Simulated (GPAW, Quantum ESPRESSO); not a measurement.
# Core-hole calculation of the O K edge in Li2O (Fm-3m), part 2 of 5

Aim: the O K edge of Li2O (Fm-3m) by two routes, a Lanczos recursion (XSpectra) and a sum over empty bands (GPAW), to see which features are robust.

Quantum ESPRESSO 7.5 and GPAW 26.7.0; core-hole supercells, plane-wave PAW PBE.

So far. Step 2 (The field without a hole (Quantum ESPRESSO)): The mesh shows a gap of 5.00 eV, so the hole is first treated in a charged cell, without the excited electron. Step 3 (Spectrum without a core hole, O atom 1 (Quantum …): Main maxima below 24 eV (height): 2.6 eV (1.54), 8.6 eV (3.79), 13.4 eV (0.67), 17.8 eV (1.14) and 21.4 eV (2.03). A K edge sees empty p states on the absorber.

### Step 6. The atom with a core hole (Quantum ESPRESSO)

Level of this step: all-electron atom with a core hole and its PAW potential, PBE, scalar-relativistic (Quantum ESPRESSO).

The final state has one core electron fewer, so a PAW data set is made for an atom with that hole.

Contents of O.pbe-n-kjpaw-1sch.ld1.in:

```
&input
   title='O', zed=8., rel=1, iswitch=3, dft='PBE',
   config='1s1 2s2 2p5'
/
&inputp
   file_pseudopw='O.pbe-n-kjpaw-1sch.UPF', author='',
   lpaw=.true.,
   pseudotype=3,
   lloc=-1,
   rcloc=1.1,
   which_augfun='PSQ',
   rmatch_augfun_nc=.true.,
   nlcc=.true.,
   new_core_ps=.true.,
   rcore=0.7,
   tm=.true.,
   zval=7,
   lgipaw_reconstruction=.true., use_paw_as_gipaw=.true.
/
4
2S  1  0  2.00  0.00  1.00  1.30  0.0
2S  1  0  0.00  1.00  1.00  1.30  0.0
2P  2  1  5.00  0.00  0.90  1.35  0.0
2P  2  1  0.00  0.05  0.90  1.35  0.0
```

On the command line:

```sh
$ ld1.x < O.pbe-n-kjpaw-1sch.ld1.in > O.pbe-n-kjpaw-1sch.ld1.out
```

Output:

```text
     [... banner and references ...]
PAW data will be used for GIPAW calculation
     --------------------------- All-electron run ----------------------------

     O
     scalar relativistic calculation

     atomic number is  8.00
     dft =PBE   lsd =0 sic =0 latt =0  beta=0.20 tr2=1.0E-14
     Exchange-correlation= PBE
                           (   1   4   3   4   0   0   0)
     mesh =1095 r(mesh) =  99.04343 a.u. xmin = -7.00 dx = 0.01250
     1 Ry =  13.60569312 eV, c = 137.03599908

     n l     nl                  e(Ry)          e(Ha)          e(eV)
     1 0     1S 1( 1.00)       -42.2555       -21.1277      -574.9151
     2 0     2S 1( 2.00)        -1.9484        -0.9742       -26.5092
     2 1     2P 1( 5.00)        -0.8534        -0.4267       -11.6109

     final scf error:  9.0E-15 reached in  28 iterations

     Etot =    -110.691273 Ry,     -55.345636 Ha,   -1506.031488 eV

     Ekin =     110.377054 Ry,      55.188527 Ha,    1501.756329 eV
     Encl =    -271.747232 Ry,    -135.873616 Ha,   -3697.309445 eV
     Eh   =      64.143532 Ry,      32.071766 Ha,     872.717207 eV
     Exc  =     -13.464627 Ry,      -6.732313 Ha,    -183.195579 eV

     normalization and overlap integrals

     s(1S/1S) =  1.000000  <r> =   0.1922  <r2> =    0.0497  r(max) =   0.1266
     s(1S/2S) = -0.000243
     s(2S/2S) =  1.000000  <r> =   1.0648  <r2> =    1.3830  r(max) =   0.8151
     s(2P/2P) =  1.000000  <r> =   1.0977  <r2> =    1.6069  r(max) =   0.7104

     ------------------------ End of All-electron run ------------------------

     --------------------- Generating PAW atomic setup --------------------

      Generating local potential from pseudized AE potential:
      Matching radius rcloc =   1.1000

[...]
(   1   4   3   4   0   0   0)
     mesh =1095 r(mesh) =  99.04343 a.u. xmin = -7.00 dx = 0.01250
     1 Ry =  13.60569312 eV, c = 137.03599908

     n l     nl                  e(Ry)          e(Ha)          e(eV)
[...]
final scf error:  9.0E-15 reached in  28 iterations

     Etot =    -110.691273 Ry,     -55.345636 Ha,   -1506.031488 eV

     Ekin =     110.377054 Ry,      55.188527 Ha,    1501.756329 eV
     Encl =    -271.747232 Ry,    -135.873616 Ha,   -3697.309445 eV
     Eh   =      64.143532 Ry,      32.071766 Ha,     872.717207 eV
     Exc  =     -13.464627 Ry,      -6.732313 Ha,    -183.195579 eV

     normalization and overlap integrals

     s(1S/1S) =  1.000000  <r> =   0.1922  <r2> =    0.0497  r(max) =   0.1266
     s(1S/2S) = -0.000243
     s(2S/2S) =  1.000000  <r> =   1.0648  <r2> =    1.3830  r(max) =   0.8151
     s(2P/2P) =  1.000000  <r> =   1.0977  <r2> =    1.6069  r(max) =   0.7104

     ------------------------ End of All-electron run ------------------------

     ---------------------- Testing the pseudopotential ----------------------

     O
     scalar relativistic calculation

     atomic number is  8.00   valence charge is  7.00
     dft = SLA  PW   PBX  PBC   lsd =0 sic =0 latt =0  beta=0.20 tr2=1.0E-14
     mesh =1095 r(mesh) =  99.04343 xmin = -7.00 dx = 0.01250

     n l     nl             e AE (Ry)        e PS (Ry)    De AE-PS (Ry)
     1 0     2S   1( 2.00)       -1.94839       -1.94839        0.00000
     2 1     2P   1( 5.00)       -0.85338       -0.85339        0.00001

     eps = 6.0E-18  iter =  4

     Etot =    -110.691273 Ry,     -55.345636 Ha,   -1506.031488 eV
     Etotps =   -51.563652 Ry,     -25.781826 Ha,    -701.559225 eV

     Ekin =      48.398334 Ry,      24.199167 Ha,     658.492884 eV
     Encl =    -128.343327 Ry,     -64.171663 Ha,   -1746.199920 eV
     Ehrt =      41.845963 Ry,      20.922981 Ha,     569.343330 eV
     Ecxc =     -13.464622 Ry,      -6.732311 Ha,    -183.195520 eV
     (Ecc =      -0.076871 Ry,      -0.038436 Ha,      -1.045890 eV)

     ---------------------- End of pseudopotential test ----------------------
```

Run time: 0.69 s. Hardware: 1 MPI rank of Arm Neoverse V1, shared host; peak memory 0.12 GiB.

Removing the core electron and adding it to the valence shell costs the free atom 534.9 eV.

### Step 7. Supercell with FCH, O atom 1 (Quantum ESPRESSO)

The holes are 5.6 Å apart. The excited electron is left out and a uniform background balances the charge.

Contents of scf.in:

```
&control
   calculation='scf', prefix='x', pseudo_dir='../pp', outdir='tmp', tprnfor=.true.
/
&system
   ibrav=0, nat=18, ntyp=3, nbnd=40
   ecutwfc=50, ecutrho=360
   occupations='fixed'
   tot_charge=1
/
&electrons
   conv_thr=1.8e-07, electron_maxstep=120
   mixing_beta=0.5
/
ATOMIC_SPECIES
O0 1.0 O.pbe-n-kjpaw-1sch.UPF
O 1.0 O.pbe-n-kjpaw.UPF
Li 1.0 Li.pbe-sl-kjpaw.UPF
CELL_PARAMETERS angstrom
  -2.30500000 -2.30500000 -4.61000000
  -2.30500000 -2.30500000 4.61000000
  -2.30500000 4.61000000 2.30500000
ATOMIC_POSITIONS crystal
O0   0.00000000 0.00000000 0.00000000
O    0.66666667 0.00000000 0.33333333
O    0.50000000 0.50000000 0.00000000
O    0.33333333 0.00000000 0.66666667
O    0.16666667 0.50000000 0.33333333
O    0.83333333 0.50000000 0.66666667
Li   0.87500000 0.62500000 0.00000000
Li   0.54166667 0.62500000 0.33333333
Li   0.37500000 0.12500000 0.00000000
Li   0.20833333 0.62500000 0.66666667
Li   0.04166667 0.12500000 0.33333333
Li   0.70833333 0.12500000 0.66666667
Li   0.62500000 0.87500000 0.00000000
Li   0.29166667 0.87500000 0.33333333
Li   0.12500000 0.37500000 0.00000000
Li   0.95833333 0.87500000 0.66666667
Li   0.79166667 0.37500000 0.33333333
Li   0.45833333 0.37500000 0.66666667
K_POINTS automatic
4 4 4 0 0 0
```

On the command line:

```sh
$ OMP_NUM_THREADS=1 mpirun --oversubscribe --bind-to none -np 4 pw.x -nk 4 -in scf.in > scf.out
```

Output:

```text
     [... banner and references ...]
[banner, memory and clock lines left out]
using ibrav=0 with symmetry is DISCOURAGED, use correct ibrav instead

     G-vector sticks info

     bravais-lattice index     =            0
     lattice parameter (alat)  =      10.6695  a.u.
     unit-cell volume          =     991.7236 (a.u.)^3
     number of atoms/cell      =           18
     number of atomic types    =            3
     number of electrons       =        72.00
     number of Kohn-Sham states=           40
     kinetic-energy cutoff     =      50.0000  Ry
     charge density cutoff     =     360.0000  Ry
     scf convergence threshold =      1.8E-07
     mixing beta               =       0.5000
     number of iterations used =            8  plain     mixing
     Exchange-correlation= SLA  PW   PBX  PBC
                           (   1   4   3   4   0   0   0)

     celldm(1)=  10.669533  celldm(2)=   0.000000  celldm(3)=   0.000000
     celldm(4)=   0.000000  celldm(5)=   0.000000  celldm(6)=   0.000000

     crystal axes: (cart. coord. in units of alat)
               a(1) = (  -0.408248  -0.408248  -0.816497 )
               a(2) = (  -0.408248  -0.408248   0.816497 )
               a(3) = (  -0.408248   0.816497   0.408248 )

     reciprocal axes: (cart. coord. in units 2 pi/alat)
               b(1) = ( -1.020621 -0.204124 -0.612372 )
               b(2) = ( -0.612372 -0.612372  0.612372 )
               b(3) = ( -0.816497  0.816497  0.000000 )

     ../pp/O.pbe-n-kjpaw-1sch.UPF
     Pseudo is Projector augmented-wave + core cor, Zval =  7.0
     Shape of augmentation charge: PSQ
     Using radial grid of 1095 points,  4 beta functions with:
                l(1) =   0
[...]
ethr =  8.45E-10,  avg # of iterations = 10.5

     total energy              =    -442.69406815 Ry
     estimated scf accuracy    <       0.00000406 Ry

     iteration # 13     ecut=    50.00 Ry     beta= 0.50
     Davidson diagonalization with overlap
     ethr =  8.45E-10,  avg # of iterations =  6.0

     End of self-consistent calculation

          k =-0.0000 0.0000 0.0000 (  5881 PWs)   bands (ev):

   -40.4329 -40.3218 -40.3215 -40.3191 -40.3180 -40.2634 -40.1715 -40.1150
   -39.2209 -39.1639 -39.1634 -39.1097 -18.2702 -12.3034 -12.1705 -11.9996
   -11.8789 -11.8771  -3.6473  -3.6445  -3.6290   0.7096   0.8791   0.8808
     1.4607   1.5039   1.7406   1.9101   2.0992   2.1055   2.2986   2.3107
     2.3391   2.9652   3.1462   3.1522   7.9837   9.9430   9.9869  10.2805

     [... bands of 23 further k-points ...]

     highest occupied, lowest unoccupied level (ev):     3.1522    7.8792

!    total energy              =    -442.69406898 Ry
     total all-electron energy =     -1046.056238 Ry
     estimated scf accuracy    <          9.2E-09 Ry

     The total energy is the sum of the following terms:
     one-electron contribution =    -172.22211705 Ry
     hartree contribution      =     103.38588418 Ry
     xc contribution           =     -91.13290849 Ry
     ewald contribution        =    -231.50341335 Ry
     one-center paw contrib.   =     -51.22151427 Ry

     convergence has been achieved in  13 iterations

     Forces acting on atoms (cartesian axes, Ry/au):

     atom    1 type  1   force =    -0.00000000    0.00000000    0.00000000
     atom    2 type  2   force =    -0.00031957    0.00031957    0.00000000
     atom    3 type  2   force =     0.00000000   -0.00000000    0.00000000
[...]
atom   17 type  3   force =    -0.00309959   -0.00195148    0.00311033
     atom   18 type  3   force =    -0.00195148   -0.00309959    0.00311033

     Total force =     0.113808     Total SCF correction =     0.000046

     XML data file, charge density, pseudopotentials, collected wavefunctions
```

The job ended after 79 s (4 MPI ranks; peak memory 0.19 GiB).

Energy with the hole: -14232.320 eV, cores included.

### Step 8. Spectrum with FCH, O atom 1 (Quantum ESPRESSO)

The Lanczos recursion gives the spectrum without computing empty bands; each polarisation needs a run of its own on the full k mesh. xe0 is set between filled and empty states, and states below it are cut. The file of filecore holds the core orbital, taken from the hole-free data set.

Contents of xspectra.in:

```
&input_xspectra
   calculation='xanes_dipole', edge='K'
   prefix='x', outdir='tmp', xiabs=1, xe0=5.5157
   xonly_plot=.false., x_save_file='xanes.sav'
   xniter=3000, xcheck_conv=20, xerror=0.005
   xcoordcrys=.false., xepsilon(1)=1, xepsilon(2)=0, xepsilon(3)=0
/
&plot
   xnepoint=413, xemin=-10, xemax=45, terminator=.true., cut_occ_states=.true.
   xgamma=0.4
/
&pseudos
   filecore='../O.wfc'
/
&cut_occ
   cut_desmooth=0.1, cut_stepl=0.05, cut_stepu=0.05, cut_ierror=1e-5
/
5 4 5 0 0 0
```

xspectra_1.in, as its differences from xspectra.in of step 8:

```diff
@@ -5,3 +5,3 @@
    xniter=3000, xcheck_conv=20, xerror=0.005
-   xcoordcrys=.false., xepsilon(1)=1, xepsilon(2)=0, xepsilon(3)=0
+   xcoordcrys=.false., xepsilon(1)=0, xepsilon(2)=0, xepsilon(3)=1
 /
```

On the command line:

```sh
$ OMP_NUM_THREADS=1 mpirun --oversubscribe --bind-to none -np 4 xspectra.x -nk 4 -in xspectra.in > xspectra.out
```

Output:

```text
     [... banner and references ...]
Reading input_file

     calculation: xanes_dipole

     xepsilon  [cartesian coordinates]:   1.000000   0.000000   0.000000

     xonly_plot: FALSE
        => complete calculation: Lanczos + spectrum plot

     filecore (core-wavefunction file): ../O.wfc

     main plot parameters:
        cut_occ_states: TRUE
        gamma_mode:  constant
        -> using xgamma [eV]:  0.40
        xemin [eV]: -10.00
        xemax [eV]:  45.00
        xnepoint:  413
        xe0 [eV]:   5.515700 (energy zero read in input file)

     WARNING: variable ef_r is obsolete

                      Reading SCF save directory: x.save

     tmp/x.save/

     Exchange-correlation= PBE
                           (   1   4   3   4   0   0   0)

     G-vector sticks info

                           Getting the Fermi energy

     From SCF save directory:
        ehomo [eV]:    3.1522 (highest occupied level)
        elumo [eV]:    7.8792 (lowest occupied level)
        ef    [eV]:    3.1522

     -> ef (in eV) will be written in x_save_file

                           Energy zero of the spectrum

     -> ef will NOT be used as energy zero of the spectrum
       (because xe0 read in input file)

     G-vector sticks info

     bravais-lattice index     =            0
     lattice parameter (alat)  =      10.6695  a.u.
     unit-cell volume          =     991.7236 (a.u.)^3
     number of atoms/cell      =           18
     number of atomic types    =            3
     number of electrons       =        72.00
     number of Kohn-Sham states=           40
     kinetic-energy cutoff     =      50.0000  Ry
     charge density cutoff     =     360.0000  Ry
     Exchange-correlation= PBE
                           (   1   4   3   4   0   0   0)

     celldm(1)=  10.669533  celldm(2)=   0.000000  celldm(3)=   0.000000
     celldm(4)=   0.000000  celldm(5)=   0.000000  celldm(6)=   0.000000

     crystal axes: (cart. coord. in units of alat)
               a(1) = (  -0.408248  -0.408248  -0.816497 )
               a(2) = (  -0.408248  -0.408248   0.816497 )
               a(3) = (  -0.408248   0.816497   0.408248 )

     reciprocal axes: (cart. coord. in units 2 pi/alat)
               b(1) = ( -1.020621 -0.204124 -0.612372 )
               b(2) = ( -0.612372 -0.612372  0.612372 )
               b(3) = ( -0.816497  0.816497  0.000000 )

     ../pp/O.pbe-n-kjpaw-1sch.UPF
     Pseudo is Projector augmented-wave + core cor, Zval =  7.0
     Shape of augmentation charge: PSQ
     Using radial grid of 1095 points,  4 beta functions with:
                l(1) =   0
                l(2) =   0
                l(3) =   1
                l(4) =   1
     Q(r) pseudized with 0 coefficients

     ../pp/O.pbe-n-kjpaw.UPF
     Pseudo is Projector augmented-wave + core cor, Zval =  6.0
     Shape of augmentation charge: PSQ
     Using radial grid of 1095 points,  4 beta functions with:
                l(1) =   0
                l(2) =   0
                l(3) =   1
                l(4) =   1
     Q(r) pseudized with 0 coefficients

     PseudoPot. #3 for Li:     Pseudo is Projector augmented-wave, Zval =  3.0

     atomic species   valence    mass     pseudopotential
     O0                7.00     1.00000     O ( 1.00)
     O                 6.00     1.00000     O ( 1.00)
     Li                3.00     1.00000     Li( 1.00)

      4 Sym. Ops., with inversion, found

   Cartesian axes

     site n.     atom                  positions (alat units)
         1        O0     tau(   1) = (  -0.0000000   0.0000000   0.0000000  )
         2        O      tau(   2) = (  -0.4082483  -0.0000000  -0.4082483  )
         3        O      tau(   3) = (  -0.4082483  -0.4082483   0.0000000  )
         4        O      tau(   4) = (  -0.4082483   0.4082483   0.0000000  )
         5        O      tau(   5) = (  -0.4082483  -0.0000000   0.4082483  )
         6        O      tau(   6) = (  -0.8164966   0.0000000   0.0000000  )
         7        Li     tau(   7) = (  -0.6123724  -0.6123724  -0.2041241  )
[...]
10        Li     tau(  10) = (  -0.6123724   0.2041241   0.6123724  )
        11        Li     tau(  11) = (  -0.2041241   0.2041241   0.2041241  )
[...]
16        Li     tau(  16) = (  -1.0206207  -0.2041241   0.2041241  )
        17        Li     tau(  17) = (  -0.6123724  -0.2041241  -0.2041241  )
        18        Li     tau(  18) = (  -0.6123724   0.2041241   0.2041241  )

     number of k points=   100

     Number of k-points >= 100: set verbosity='high' to print them.

     Dense  grid:   114505 G-vectors     FFT dimensions: (  72,  72,  72)

     Smooth grid:    47191 G-vectors     FFT dimensions: (  50,  50,  50)

     The potential is recalculated from file :
     tmp/x.save/charge-density

     Starting wfcs are   84 atomic wfcs
     Checking if some PAW data can be deallocated...

               Reading core wavefunction file for the absorbing atom

     ../O.wfc successfully read

                              Attributing the PAW radii
                     for the absorbing atom [units: Bohr radius]

        PAW proj 1: r_paw(l= 0)= 1.95  (1.5*r_cut)
        PAW proj 2: r_paw(l= 0)= 1.95  (1.5*r_cut)
        PAW proj 3: r_paw(l= 1)= 2.03  (1.5*r_cut)
        PAW proj 4: r_paw(l= 1)= 2.03  (1.5*r_cut)

        NB: The calculation will not necessary use all these r_paw values.
            - For a edge in the electric-dipole approximation,
              only the r_paw(l=1) values are used.
            - For a K edge in the electric-quadrupole approximation,
              only the r_paw(l=2) values are used.

            - For a L2 or L3 edge in the electric-quadrupole approximation,

              all projectors (s, p and d) are used.

                          Starting XANES calculation
                     in the electric dipole approximation

     Method of calculation based on the Lanczos recursion algorithm
        - STEP 1: Construction of a kpoint-dependent Lanczos basis,
          in which the Hamiltonian is tridiagonal (each 'iter'
          corresponds to the calculation of one more Lanczos vector)
        - STEP 2: Calculation of the cross-section as a continued fraction
          averaged over the k-points.

     ... Begin STEP 1 ...

        Radial transition matrix element(s) used in the calculation of the
        initial vector of the Lanczos basis (|tilde{phi}_abs> normalized)
        | For PAW proj. (l=1) #1: radial matrix element =   0.158955460
        | For PAW proj. (l=1) #2: radial matrix element =   0.203554481

NB: the    25 k-point are not all listed below because npool=  4
        |-------------------------------------------------------------
        ! k-point #     1:  (-0.0000,  0.0000,  0.0000),  0.0200,   1
        |-------------------------------------------------------------
 okvan= T
        |   Norm of the initial Lanczos vector: 0.10977690E+00
        |   Estimated error at iter     20:   1.00490364
        |   Estimated error at iter     40:   0.20817049
        |   Estimated error at iter     60:   0.19947205
        |   Estimated error at iter     80:   0.14422733
        |   Estimated error at iter    100:   0.07124432
[...]
!   => CONVERGED at iter    320 with error=  0.00286987
        |-------------------------------------------------------------
        ! k-point #     2:  (-0.1633,  0.1633,  0.0000),  0.0200,   1
        |-------------------------------------------------------------
 okvan= T
        |   Norm of the initial Lanczos vector: 0.10979291E+00
[...]
!   => CONVERGED at iter    480 with error=  0.00385543
        |-------------------------------------------------------------
     [... 22 further k-points ...]
        ! k-point #    25:  (-0.8573,  0.6124, -0.1225),  0.0200,   1
        |-------------------------------------------------------------
 okvan= T
        |   Norm of the initial Lanczos vector: 0.10978647E+00
[...]
|   Estimated error at iter    420:   0.00988966
        |   Estimated error at iter    440:   0.00809870
        |   Estimated error at iter    460:   0.00708873
        !   => CONVERGED at iter    480 with error=  0.00471269

     Results of STEP 1 successfully written in x_save_file
     x_save_file name:
     ->  xanes.sav
     x_save_file version:  2

     ... End STEP 1 ...

     ... Begin STEP 2 ...

     The spectrum is calculated using the following parameters:
        xe0 [eV]:    5.5157
        the occupied states are elimintate from the spectrum
        xemin [eV]: -10.00
        xemax [eV]:  45.00
        xnepoint:  413
        constant broadening parameter [eV]:    0.400
        Core level energy [eV]:  -543.1
         (from electron binding energy of neutral atoms in X-ray data booklet)

     Cross-section successfully written in xanes.dat

     ... End STEP 2 ...

                                END JOB XSpectra
```

Wall time 3 min (4 MPI ranks); peak memory 0.13 GiB; 12 min of CPU time.

The O K spectrum, O atom 1, full core hole (charged cell) (energy from the lowest empty level; intensity scaled to a mean of 1 over the first 20 eV; the points at xe0, where the cut of filled states can leave a spike, are interpolated):

```csv
E (eV),intensity
-2.0,0.06
-0.5,0.14
1.0,0.86
2.5,1.79
4.0,0.51
5.5,1.23
7.0,3.32
8.5,1.54
10.0,0.45
11.5,0.31
13.0,0.55
14.5,0.39
16.0,0.45
17.5,1.24
19.0,0.63
20.5,1.54
22.0,0.81
23.5,0.33
25.0,0.42
26.5,0.42
28.0,0.54
29.5,0.51
31.0,0.53
```

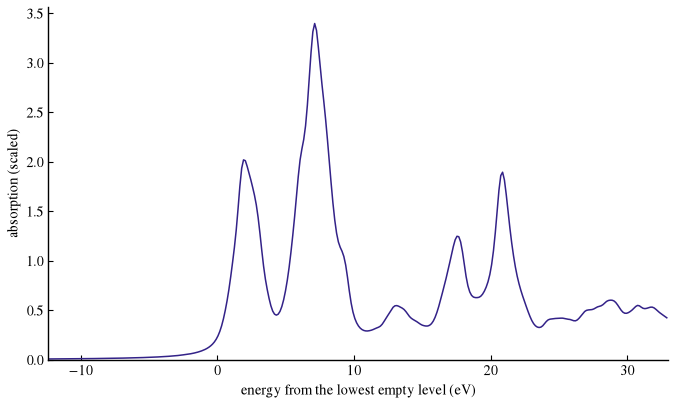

The O K edge, O atom 1, full core hole (charged cell): main maxima at 1.9, 7.1 and 20.9 eV.

Main maxima below 24 eV (height): 1.9 eV (2.02), 7.1 eV (3.40), 13.1 eV (0.55), 17.5 eV (1.25) and 20.9 eV (1.90). 

The hole costs E(hole) − E(ground) = 532.34 eV, and the lowest empty level of the hole cell lies at 7.88 eV, which puts the zero at 540.22 eV. One term is added: -8.91 eV, since the hole is spin-paired here and a spin-polarised one costs that much less in the free atom (computed apart). The photon energy is then 531.31 eV. The functional and the charged cell's background leave an error of a few eV in such absolute values.

(Continued in part 3 of 5.)

[Banner, clock and machine lines of the logs are left out without a mark of their own.]

[Logs are printed without paths, hosts, clocks, repeated set-up lines and the standing remarks that a program may print on its own settings, such as how far it seeks lower states.]

[Hosts, paths, dates, database ids (printed as entryN), source tags and the programs' standing remarks are cut or masked in the printed files.]

[Lists of maxima count a maximum above −3 eV only where it reaches 4 % of the highest in the window and stands out from its surroundings by 2 % of it (1.5 % where it reaches 55 %); shoulders and weaker maxima are passed over, and of the rest the first, up to two pre-edge ones and the few strongest are named.]
